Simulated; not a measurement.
# The substitutional impurity N_S in ZnS (F-43m) at charge +1

Aim: the structure, spin and electronic states of N_S in ZnS (F-43m) with charge +1. The model is a cell of 54 host atoms with 1 S taken out and 1 N put in.

Calculated with an electronic-structure code; plane-wave PAW DFT, r2SCAN; relaxation and single points of a defect supercell at fixed charge in a uniform background.

**1. Starting point**

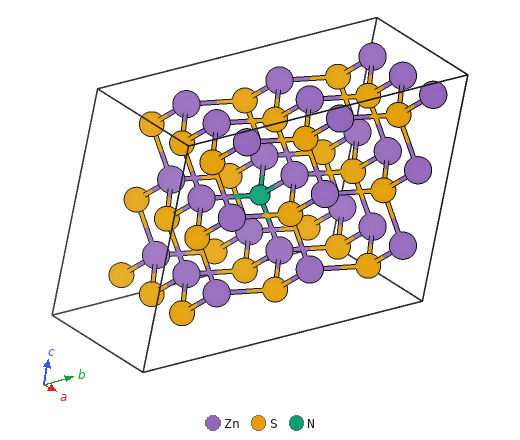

Start, viewed slightly off an axis; zinc purple, sulfur orange, nitrogen teal.

The cell holds 54 atoms: 27 Zn, 26 S and 1 N. Its edges and angles: a = 11.435 Å, b = 11.435 Å, c = 11.435 Å, α = 60.0°, β = 60.0°, γ = 60.0°. It derives from ZnS (space group F-43m). Nearest the centre at fractional (0.250, 0.583, 0.583): N10 at 0.00 Å, Zn35 at 2.33 Å, Zn17 at 2.33 Å, Zn29 at 2.33 Å, Zn33 at 2.33 Å, S16 at 3.81 Å, S12 at 3.81 Å, S52 at 3.81 Å. The cell carries charge +1.

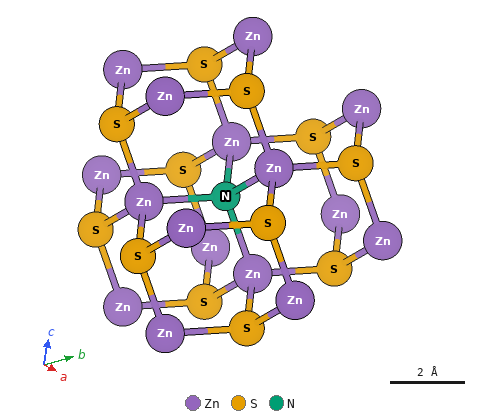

The atoms within 5 Å of the centre.

Screening for the image-charge correction: ε∞ = 6.09, ε0 = 9.21, computed on the host (DFPT, PBEsol, on the r2SCAN cell), and a cell off the functional's own equilibrium shifts the ionic part.

The cell's shortest repeat is 11.4 Å.

Spin is on, and the cell's moment is fixed at 2 μB.

**2. Geometry, r2SCAN**

Random displacements of about 0.05 Å break the site symmetry at the start, so that the relaxation can reach a distorted minimum if there is one. Forces are taken at one point at (¼, ¼, ¼). The cell holds 1 electron fewer than the neutral one, with a uniform background that keeps it neutral on the whole. The moment is locked at 2 μB to get this spin state; other moments, where tried, are runs of their own.

qp1_M2.relax/input.yaml reads:

```yaml
crystal:
  lattice:
    - [0.0, 8.08548368, 8.08548368]
    - [8.08548368, 0.0, 8.08548368]
    - [8.08548368, 8.08548368, 0.0]
  atoms:
    - { symbol: Zn, position: [0.0, 0.0, 0.0] }
    - { symbol: S, position: [0.25, 0.25, 0.25] }
    - { symbol: Zn, position: [0.0, 0.0, 0.33333333] }
    - { symbol: S, position: [0.25, 0.25, 0.58333333] }
    - { symbol: Zn, position: [0.0, 0.0, 0.66666667] }
    - { symbol: S, position: [0.25, 0.25, 0.91666667] }
    - { symbol: Zn, position: [0.0, 0.33333333, 0.0] }
    - { symbol: S, position: [0.25, 0.58333333, 0.25] }
    - { symbol: Zn, position: [0.0, 0.33333333, 0.33333333] }
    - { symbol: "N", position: [0.25, 0.58333333, 0.58333333] }
    - { symbol: Zn, position: [0.0, 0.33333333, 0.66666667] }
    - { symbol: S, position: [0.25, 0.58333333, 0.91666667] }
    - { symbol: Zn, position: [0.0, 0.66666667, 0.0] }
    - { symbol: S, position: [0.25, 0.91666667, 0.25] }
    - { symbol: Zn, position: [0.0, 0.66666667, 0.33333333] }
    - { symbol: S, position: [0.25, 0.91666667, 0.58333333] }
    - { symbol: Zn, position: [0.0, 0.66666667, 0.66666667] }
    - { symbol: S, position: [0.25, 0.91666667, 0.91666667] }
    - { symbol: Zn, position: [0.33333333, 0.0, 0.0] }
    - { symbol: S, position: [0.58333333, 0.25, 0.25] }
    - { symbol: Zn, position: [0.33333333, 0.0, 0.33333333] }
    - { symbol: S, position: [0.58333333, 0.25, 0.58333333] }
    - { symbol: Zn, position: [0.33333333, 0.0, 0.66666667] }
    - { symbol: S, position: [0.58333333, 0.25, 0.91666667] }
    - { symbol: Zn, position: [0.33333333, 0.33333333, 0.0] }
    - { symbol: S, position: [0.58333333, 0.58333333, 0.25] }
    - { symbol: Zn, position: [0.33333333, 0.33333333, 0.33333333] }
    - { symbol: S, position: [0.58333333, 0.58333333, 0.58333333] }
    - { symbol: Zn, position: [0.33333333, 0.33333333, 0.66666667] }
    - { symbol: S, position: [0.58333333, 0.58333333, 0.91666667] }
    - { symbol: Zn, position: [0.33333333, 0.66666667, 0.0] }
    - { symbol: S, position: [0.58333333, 0.91666667, 0.25] }
    - { symbol: Zn, position: [0.33333333, 0.66666667, 0.33333333] }
    - { symbol: S, position: [0.58333333, 0.91666667, 0.58333333] }
    - { symbol: Zn, position: [0.33333333, 0.66666667, 0.66666667] }
    - { symbol: S, position: [0.58333333, 0.91666667, 0.91666667] }
    - { symbol: Zn, position: [0.66666667, 0.0, 0.0] }
    - { symbol: S, position: [0.91666667, 0.25, 0.25] }
    - { symbol: Zn, position: [0.66666667, 0.0, 0.33333333] }
    - { symbol: S, position: [0.91666667, 0.25, 0.58333333] }
    - { symbol: Zn, position: [0.66666667, 0.0, 0.66666667] }
    - { symbol: S, position: [0.91666667, 0.25, 0.91666667] }
    - { symbol: Zn, position: [0.66666667, 0.33333333, 0.0] }
    - { symbol: S, position: [0.91666667, 0.58333333, 0.25] }
    - { symbol: Zn, position: [0.66666667, 0.33333333, 0.33333333] }
    - { symbol: S, position: [0.91666667, 0.58333333, 0.58333333] }
    - { symbol: Zn, position: [0.66666667, 0.33333333, 0.66666667] }
    - { symbol: S, position: [0.91666667, 0.58333333, 0.91666667] }
    - { symbol: Zn, position: [0.66666667, 0.66666667, 0.0] }
    - { symbol: S, position: [0.91666667, 0.91666667, 0.25] }
    - { symbol: Zn, position: [0.66666667, 0.66666667, 0.33333333] }
    - { symbol: S, position: [0.91666667, 0.91666667, 0.58333333] }
    - { symbol: Zn, position: [0.66666667, 0.66666667, 0.66666667] }
    - { symbol: S, position: [0.91666667, 0.91666667, 0.91666667] }
  host:
    repeats: [3, 3, 3]
    atoms:
      - { symbol: Zn, position: [0.0, 0.0, 0.0] }
      - { symbol: S, position: [0.75, 0.75, 0.75] }
total_charge: 1
basis:
  ecutwfc: 500
  xc_grid: 2
hamiltonian:
  xc: r2scan
  pseudopotentials: { kind: paw, paw: { folder: soft_1 } }
kpoints:
  mp_grid: { grid: [1, 1, 1], shift: [0.25, 0.25, 0.25] }
magnetization:
  spin_polarized: true
  initial_magnetization: 2
  spin_locking: { lock_magnetization: hard }
scf:
  occupations: { method: fixed }
  max_iter: 60
output:
  forces: true
  charged_corrections:
    epsilon: 6.09
    static_epsilon: 9.21
    defect_position: [0.25, 0.583333, 0.583333]
relax:
  f_tol: 0.02
  max_steps: 80
  random_displacement: { amplitude: 0.05, seed: 1387 }
checkpoint:
  write: "../qp1_M2.relax.run"
  compress: false
  write_wavefunctions: true
  write_every: 100000
```

The run is started by

```bash
$ dft run input.yaml --threads 4 --pin off --max-ram 15073MiB --backend cpu --events-out ev --progress --plain --runs-dir out
```

Numbers of over 12 decimals in the logs are rounded to 6 here.

The log of the run:

```text
[... repeated set-up lines and file paths are left out, and long positions are rounded to six places ...]
Warning: This run holds its total moment fixed (magnetization.spin_locking.lock_magnetization: hard) and mixes its density by anderson or broyden (scf.mixing.algorithm, typed or taken by auto). [...]
Engine: dft, aarch64-unknown-linux-gnu
Pseudopotentials: kind: paw
Pseudopotential: Zn, paw, valence charge 12, recommended cutoff 500 eV (meta_gga), soft_1/Zn.paw
Pseudopotential: S, paw, valence charge 6, recommended cutoff 500 eV (meta_gga), soft_1/S.paw
Pseudopotential: N, paw, valence charge 5, recommended cutoff 500 eV (meta_gga), soft_1/N.paw
Functional definition: r2SCAN
  parameter k0 = 0.174
  parameter k1 = 0.065
  parameter a1 = 4.9479
  exchange = r2scan_x(k0 = k0, k1 = k1, a1 = a1)
  correlation = r2scan_c
Crystal: 54 atoms, lattice volume = 1057.178 Å³
Basis set: ecut = 500 eV, 26813 PW (Γ), exchange–correlation on 180×180×180 points (8 copies of the dense FFT grid, shifted against one another)
Bands: 297, of which v1, the nominal top of the filled ones, is band 242 counted from 1 (241 counted from 0)
Symmetry: 1 space group operations
k-points: 1
Non-local potential: Zn, projectors of the file, l = 0: 2, l = 1: 2, l = 2: 3, l = 3: 1
Non-local potential: S, projectors of the file, l = 0: 2, l = 1: 2, l = 2: 1
Non-local potential: N, projectors of the file, l = 0: 2, l = 1: 2, l = 2: 1
PAW form: soft (Blöchl's): semilocal exchange-correlation on the pseudo side does not see the compensation charge
PAW frozen core: Zn, regenerated for the run's functional (the file was generated under x = pbe(κ = 0.804, μ = 0.219515), c = pbe(β = 0.066725))
PAW frozen core: S, regenerated for the run's functional (the file was generated under x = pbe(κ = 0.804, μ = 0.219515), c = pbe(β = 0.066725))
PAW frozen core: N, regenerated for the run's functional (the file was generated under x = pbe(κ = 0.804, μ = 0.219515), c = pbe(β = 0.066725))
PAW one-centre angular grid: Zn, 590 points (default); XC on 160 Gauss nodes
PAW one-centre angular grid: S, 302 points (default); XC on 160 Gauss nodes
PAW one-centre angular grid: N, 302 points (default); XC on 160 Gauss nodes
Initial density: superposition of atomic densities (chi_scale 0.1, normalization cell, long waves kept (reshape's long-wave potential 0.11 eV rms))
Starting moments: Σ|m| = 2 μB on 54 of 54 sites
Initial wavefunctions: pseudopotential atomic-orbital guess
Functional: x = r2scan, c = r2scan; τ floored in thin density (d = 2e-4 eV/Å³)
SCF iter   1: F=—  HF=-113782.825685 eV  |F-HF|=—  |Δ(HF+E_count)|=         —  Δρ=3.61e-2 (↑2.93e-2 ↓3.61e-2)  dr2=2.50e1  dr2_τ=1.79e-1  dr2_m=8.67e-1  M=2.000 μB ∫|m|=2.091 μB  β_m=1.20  ethr=3.10e-3  ⟨swp⟩=5.0  Hψ=2166  notcnv=0  defer=100
preconditioner: auto → Resta (q_TF=auto, 2.395 Å⁻¹)  ε∞=5.4  [insulator: Δε(μ)=0.209 eV  Ē_g=11.950 eV  n_scr=258 (ndim 8)  ℏωp=25.1 eV  f_vac=0.000  ε∞_Penn≈5.4]
spin=Collinear: Resta preconditioning applied to the charge; magnetization (m = ρ↑ − ρ↓) channel mixes plain (no charge-response kernel on spin).
SCF iter   2: F=—  HF=-113780.173138 eV  |F-HF|=—  |Δ(HF+E_count)|=    2.65e0  Δρ=1.76e-2 (↑1.76e-2 ↓1.73e-2)  dr2=9.25e0  dr2_τ=2.43e-2  dr2_m=3.08e-2  M=2.000 μB ∫|m|=2.227 μB  β_m=1.20  ethr=3.10e-3  ⟨swp⟩=2.0  Hψ=1112  notcnv=0  defer=104  κ⁻¹=1.0e0(r=1)
SCF iter   3: F=—  HF=-113779.732237 eV  |F-HF|=—  |Δ(HF+E_count)|=   4.41e-1  Δρ=7.29e-3 (↑6.70e-3 ↓7.29e-3)  dr2=1.83e0  dr2_τ=1.58e-2  dr2_m=2.98e-2  M=2.000 μB ∫|m|=2.293 μB  β_m=1.20  ethr=1.91e-3  ⟨swp⟩=2.0  Hψ=1110  notcnv=0  defer=106  κ⁻¹=6.8e-2(r=2)
SCF iter   4: F=—  HF=-113779.771965 eV  |F-HF|=—  |Δ(HF+E_count)|=   3.97e-2  Δρ=4.59e-3 (↑4.03e-3 ↓4.59e-3)  dr2=7.70e-1  dr2_τ=3.23e-3  dr2_m=1.10e-2  M=2.000 μB ∫|m|=2.336 μB  β_m=1.20  ethr=3.77e-4  ⟨swp⟩=3.0  Hψ=956  notcnv=0  defer=106  κ⁻¹=2.0e-2(r=3)
SCF iter   5: F=—  HF=-113779.864427 eV  |F-HF|=—  |Δ(HF+E_count)|=   9.25e-2  Δρ=2.53e-3 (↑2.34e-3 ↓2.53e-3)  dr2=1.81e-1  dr2_τ=2.71e-3  dr2_m=1.19e-2  M=2.000 μB ∫|m|=2.337 μB  β_m=1.20  ethr=1.59e-4  ⟨swp⟩=3.0  Hψ=958  notcnv=0  defer=106  κ⁻¹=1.0e-2(r=4)
SCF iter   6: F=—  HF=-113779.897570 eV  |F-HF|=—  |Δ(HF+E_count)|=   3.31e-2  Δρ=1.81e-3 (↑1.63e-3 ↓1.81e-3)  dr2=9.29e-2  dr2_τ=7.85e-4  dr2_m=1.28e-3  M=2.000 μB ∫|m|=2.322 μB  β_m=1.20  ethr=3.75e-5  ⟨swp⟩=2.0  Hψ=1110  notcnv=0  defer=106  κ⁻¹=1.2e-3(r=5)
SCF iter   7: F=—  HF=-113779.922534 eV  |F-HF|=—  |Δ(HF+E_count)|=   2.50e-2  Δρ=1.63e-3 (↑6.79e-4 ↓1.63e-3)  dr2=8.68e-2  dr2_τ=6.90e-4  dr2_m=3.87e-3  M=2.000 μB ∫|m|=2.316 μB  β_m=1.20  ethr=1.92e-5  ⟨swp⟩=3.0  Hψ=958  notcnv=0  defer=106  κ⁻¹=5.4e-4(r=6)
SCF iter   8: F=—  HF=-113779.918524 eV  |F-HF|=—  |Δ(HF+E_count)|=   4.01e-3  Δρ=8.46e-4 (↑3.59e-4 ↓8.46e-4)  dr2=2.74e-2  dr2_τ=2.19e-4  dr2_m=8.71e-4  M=2.000 μB ∫|m|=2.312 μB  β_m=1.20  ethr=1.79e-5  ⟨swp⟩=2.5  Hψ=955  notcnv=0  defer=106  κ⁻¹=1.3e-4(r=7)
SCF iter   9: F=—  HF=-113779.916365 eV  |F-HF|=—  |Δ(HF+E_count)|=   2.16e-3  Δρ=2.16e-4 (↑2.16e-4 ↓2.02e-4)  dr2=1.20e-3  dr2_τ=8.32e-6  dr2_m=2.16e-5  M=2.000 μB ∫|m|=2.311 μB  β_m=1.20  ethr=5.65e-6  ⟨swp⟩=3.0  Hψ=957  notcnv=0  defer=106  κ⁻¹=2.9e-5(r=8)
SCF iter  10: F=—  HF=-113779.918315 eV  |F-HF|=—  |Δ(HF+E_count)|=   1.95e-3  Δρ=1.31e-4 (↑1.16e-4 ↓1.31e-4)  dr2=4.45e-4  dr2_τ=2.61e-6  dr2_m=4.63e-6  M=2.000 μB ∫|m|=2.312 μB  β_m=1.20  ethr=2.48e-7  ⟨swp⟩=2.0  Hψ=1054  notcnv=0  defer=106  κ⁻¹=1.5e-5(r=8)
SCF iter  11: F=—  HF=-113779.918762 eV  |F-HF|=—  |Δ(HF+E_count)|=   4.48e-4  Δρ=7.85e-5 (↑7.51e-5 ↓7.85e-5)  dr2=2.12e-4  dr2_τ=1.01e-6  dr2_m=1.19e-6  M=2.000 μB ∫|m|=2.313 μB  β_m=1.20  ethr=9.20e-8  ⟨swp⟩=2.0  Hψ=950  notcnv=0  defer=106  κ⁻¹=3.1e-5(r=8)
SCF iter  12: F=—  HF=-113779.918863 eV  |F-HF|=—  |Δ(HF+E_count)|=   1.01e-4  Δρ=4.27e-5 (↑2.69e-5 ↓4.27e-5)  dr2=7.56e-5  dr2_τ=6.41e-7  dr2_m=2.25e-6  M=2.000 μB ∫|m|=2.313 μB  β_m=1.20  ethr=4.38e-8  ⟨swp⟩=2.0  Hψ=945  notcnv=0  defer=106  κ⁻¹=9.0e-6(r=8)
SCF iter  13: F=-113779.918853 eV  HF=-113779.918853 eV  |F-HF|=1.22e-7  |Δ(HF+E_count)|=   1.00e-5  Δρ=1.52e-5 (↑1.34e-5 ↓1.52e-5)  dr2=7.58e-6  dr2_τ=4.93e-8  dr2_m=1.50e-7  M=2.000 μB ∫|m|=2.313 μB  ethr=2.07e-9  ⟨swp⟩=3.0  Hψ=2276  notcnv=0
SCF 1 converged in 13 iterations: F = -113779.918853 eV  dr2 = 7.58e-6
  greatest PAW one-centre occupation: 0.986 electrons in one spin orbital (limit 2), on the Zn atom at site 32 (counted from 0), in its partial waves of l = 2
[...]
SCF iter   5: F=—  HF=-113781.497852 eV  |F-HF|=—  |Δ(HF+E_count)|=   6.32e-4  Δρ=1.57e-5 (↑1.48e-5 ↓1.57e-5)  dr2=1.42e-5  dr2_τ=3.79e-8  dr2_m=5.39e-8  M=2.000 μB ∫|m|=2.299 μB  β_m=1.20  ethr=5.19e-9  ⟨swp⟩=2.0  Hψ=731  notcnv=0  defer=102  κ⁻¹=7.4e-4(r=4)
SCF iter   6: F=—  HF=-113781.497854 eV  |F-HF|=—  |Δ(HF+E_count)|=   1.85e-6  Δρ=9.23e-6 (↑7.10e-6 ↓9.23e-6)  dr2=3.84e-6  dr2_τ=2.96e-8  dr2_m=1.15e-7  M=2.000 μB ∫|m|=2.299 μB  β_m=1.20  ethr=2.93e-9  ⟨swp⟩=2.0  Hψ=976  notcnv=0  defer=102  κ⁻¹=3.8e-4(r=5)
SCF iter   7: F=—  HF=-113781.497854 eV  |F-HF|=—  |Δ(HF+E_count)|=   1.85e-7  Δρ=4.80e-6 (↑3.06e-6 ↓4.80e-6)  dr2=8.93e-7  dr2_τ=8.82e-9  dr2_m=3.97e-8  M=2.000 μB ∫|m|=2.299 μB  β_m=1.20  ethr=7.94e-10  ⟨swp⟩=2.0  Hψ=976  notcnv=0  defer=102  κ⁻¹=1.9e-4(r=6)
SCF iter   8: F=—  HF=-113781.497854 eV  |F-HF|=—  |Δ(HF+E_count)|=   6.07e-8  Δρ=1.85e-6 (↑1.85e-6 ↓1.84e-6)  dr2=1.63e-7  dr2_τ=5.32e-10  dr2_m=8.94e-10  M=2.000 μB ∫|m|=2.299 μB  β_m=1.20  ethr=1.84e-10  ⟨swp⟩=2.0  Hψ=976  notcnv=0  defer=102  κ⁻¹=2.5e-5(r=7)
SCF iter   9: F=—  HF=-113781.497854 eV  |F-HF|=—  |Δ(HF+E_count)|=   7.61e-8  Δρ=1.09e-6 (↑1.07e-6 ↓1.09e-6)  dr2=4.28e-8  dr2_τ=2.54e-10  dr2_m=6.69e-10  M=2.000 μB ∫|m|=2.299 μB  β_m=1.20  ethr=2.07e-11  ⟨swp⟩=4.0  Hψ=1764  notcnv=0  κ⁻¹=8.3e-6(r=8)
SCF iter  10: F=-113781.497854 eV  HF=-113781.497854 eV  |F-HF|=7.04e-9  |Δ(HF+E_count)|=   3.58e-8  Δρ=5.73e-7 (↑5.73e-7 ↓5.66e-7)  dr2=1.41e-8  dr2_τ=5.80e-11  dr2_m=5.13e-11  M=2.000 μB ∫|m|=2.299 μB  ethr=8.84e-12  ⟨swp⟩=3.0  Hψ=1570  notcnv=0
SCF 9 converged in 10 iterations: F = -113781.497854 eV  dr2 = 1.41e-8
relax step   9: F+E_penalty+E_count = -113781.49785429 eV  Δ(F+E_penalty+E_count) = -1.351e-3 eV  max|allowed force component| = 1.043e-2 eV/Å  Δτ_max = 0.0161 Å  (10 SCF iters, accepted)
NSCF: frozen V_eff on 1 k-points
the band table was solved once a step of the walk had ended and its energy, with any forces and stress, was formed, with the checks that follow a solve (2620 applications of the Hamiltonian). They found nothing against the state; [...]
iter 1 solved again at ethr=2.91e-12 eV; its pass at ethr=3.10e-3 eV (dr2=1.41e-8 eV) is discarded
SCF iter   1: F=—  HF=-113781.497854 eV  |F-HF|=—  |Δ(HF+E_count)|=         —  Δρ=5.73e-7 (↑5.73e-7 ↓5.66e-7)  dr2=1.41e-8  dr2_τ=5.80e-11  dr2_m=5.13e-11  M=2.000 μB ∫|m|=2.299 μB  β_m=1.20  ethr=2.91e-12  ⟨swp⟩=2.5  Hψ=2135  notcnv=0
SCF iter   2: F=-113781.497854 eV  HF=-113781.497854 eV  |F-HF|=4.98e-9  |Δ(HF+E_count)|=   3.86e-9  Δρ=4.47e-7 (↑4.47e-7 ↓4.43e-7)  dr2=8.57e-9  dr2_τ=2.93e-11  dr2_m=5.00e-12  M=2.000 μB ∫|m|=2.299 μB  ethr=2.90e-12  ⟨swp⟩=2.0  Hψ=1086  notcnv=0
SCF 10 converged in 2 iterations: F = -113781.497854 eV  dr2 = 8.57e-9
NSCF: frozen V_eff on 1 k-points
the band table was solved once a step of the walk had ended and its energy, with any forces and stress, was formed, with the checks that follow a solve (1804 applications of the Hamiltonian). They found nothing against the state; [...]
SCF converged after 2 iterations
Stability not checked: this state was not tested for a lower state beside it, because the mixer in use, unlike msr1, does not test its closes by its own steps (another_mixer; see scf.mixing.algorithm and scf.lower_state_search)
Magnetization: 2.0000 μB (243.0000 up, 241.0000 down)
Absolute magnetization: 2.3118 μB (∫|ρ↑−ρ↓|, with the PAW one-centre terms)
Spin contamination: 0.0030 ħ² per cell (⟨S²⟩ above its minimum at these occupations)
Per-site moments (μB) at R_I (Å): [(0.00592684, 0.958969), (0.044809, 0.962275), (0.00843085, 0.962211), [... 51 left out ...]
Free energy (F): -113781.497854 eV
Harris-Foulkes:  -113781.497854 eV  (|F-HF|=4.98e-9)
Internal energy: -113781.497854 eV  (E = F + TS)
E sigma→0 (E₀):  -113781.497854 eV
Fermi energy:    5.376804 (↑ 5.376804, ↓ 5.103717) eV
--- Per-component energies (eV) ---
  E_band       = -95.223964
  E_kinetic    = 6795.309221
  E_local      = -61646.305788  (includes V_loc(G=0)·N_el)
  E_nonlocal   = 23233.367987
  E_hartree    = 23577.497696
  E_xc         = -4113.417024
  E_vxc        = -3761.578469  (∫ρ·V_xc dr)
  E_paw        = -67907.188456  (= ΣΔE_a)
  E_vpaw       = -12054.477609  (= ΣTr[D̂ρ^β])
  E_aug_tail   = 0.001868  (compensation charges beyond the density's cutoff)
  E_vtau       = 183.464191  (kinetic-family band-sum trace: ∫τ·v_τ [+ j·A + Jᵃ·Aᵃ] dr)
  E_ewald      = -33712.949203
  E_core_change = -7.814155  (= ΣΔE_core)
  E_smearing   = -0.000000  (= −TS)
  E_closure    = -0.000000  (closes the sum)
  E_deformation_potential = 11.800232  (in the stress; not in F)
  Σ components = -113781.497854   (vs F -113781.497854, Δ=0.00e0)
--- Forces (eV/Å), atoms counted from 1 ---
  atom   1  Zn     0.00022261     0.00103261     0.00082724
  atom   2  S      0.00478006     0.00915878    -0.00460191
  [... 7 atoms left out ...]
  atom  10  N      0.00119580    -0.00685234    -0.00742583
  [... 1 atom left out ...]
  atom  12  S     -0.00351836    -0.00623137     0.00022682
  [... 3 atoms left out ...]
  atom  16  S      0.00769920    -0.00152747     0.00181865
  atom  17  Zn    -0.01043040     0.00682541     0.00805673
  [... 10 atoms left out ...]
  atom  28  S     -0.00174323     0.00767021     0.00331853
  atom  29  Zn     0.00479644    -0.00857112     0.00665474
  [... 3 atoms left out ...]
  atom  33  Zn     0.00757321     0.00638333    -0.00975888
  [... 1 atom left out ...]
  atom  35  Zn    -0.00226118    -0.00238704    -0.00320070
  [... 12 atoms left out ...]
  atom  48  S     -0.00313690     0.00472755     0.00416680
  [... 3 atoms left out ...]
  atom  52  S     -0.00216108    -0.00100040    -0.00026756
  [... 2 atoms left out ...]
  max |Σ_I F_I| component: 5.88e-4 eV/Å
--- Charged-cell corrections in eV (Makov–Payne, q = +1.000 e, ε = 9.210) ---
  F (periodic)     = -113781.497854  (uncorrected; the corrections below are reported, never added to it)
  E_corr1          = +0.221642  (monopole, q²α_M/2εL)
  F Makov-Payne    = -113781.276212  (F + E_corr1; no measured alignment; for a localised charge, not one spread in a band: unchecked)
  no potential alignment in this run, which stands beside a crystal: run the host's input off dft write-host-input, and read the two finished runs by dft place-levels (neither reads a slab, a wire or a sheet, whose cell leaves a vacuum)
--- Band table (eV) ---
  k-point 0 ↑: bands = ["-8.6617", "-8.1225", "-7.7754", "-7.5935", [... 289 left out ...] "12.6095", "12.8432", "12.8487", "12.8494"]
  k-point 0 ↓: bands = ["-8.3534", "-8.0343", "-7.7036", "-7.5266", [... 289 left out ...] "12.6298", "12.8631", "12.8657", "12.8664"]
--- Relaxed structure (9 steps of the walk, 9 accepted, 0 SCFs on fresh bases) ---
  F+E_penalty+E_count = -113781.49785429 eV   max|allowed force component| = 1.043e-2 eV/Å
  atoms:
    - { symbol: Zn, position: [-0.000155, 0.000228, -0.000381] }
    - { symbol: S, position: [0.250651, 0.250517, 0.249809] }
    [... 7 atoms left out ...]
    - { symbol: N, position: [0.250835, 0.584056, 0.583585] }
    [... 1 atom left out ...]
    - { symbol: S, position: [0.251703, 0.584936, 0.911544] }
    [... 3 atoms left out ...]
    - { symbol: S, position: [0.251727, 0.911905, 0.584413] }
    - { symbol: Zn, position: [0.038181, 0.653598, 0.653145] }
    [... 10 atoms left out ...]
    - { symbol: S, position: [0.578609, 0.585015, 0.584408] }
    - { symbol: Zn, position: [0.320303, 0.371482, 0.653194] }
    [... 3 atoms left out ...]
    - { symbol: Zn, position: [0.320338, 0.653611, 0.370981] }
    [... 1 atom left out ...]
    - { symbol: Zn, position: [0.320820, 0.654082, 0.653618] }
    [... 12 atoms left out ...]
    - { symbol: S, position: [0.920642, 0.584741, 0.911229] }
    [... 3 atoms left out ...]
    - { symbol: S, position: [0.920719, 0.911722, 0.584250] }
    [... 2 atoms left out ...]
```

The job ended after 10 min (4 threads of Arm Neoverse V2, shared host; peak memory 4.9 GiB; 40 min of CPU time).

(Part 1 of 2 ends here.)

[Logs are printed without paths, hosts, clocks, repeated set-up lines and the standing remarks that a program may print on its own settings, such as how far it seeks lower states.]

[Hosts, paths, dates, database ids (printed as entryN), source tags and the programs' standing remarks are cut or masked in the printed files.]

[A defect's name tells the site on which it was built; relaxed atoms can leave that site.]

[For some hosts the program warned that the k-mesh of the response run may be too coarse for force constants and the static dielectric constant; such warnings are not shown here.]
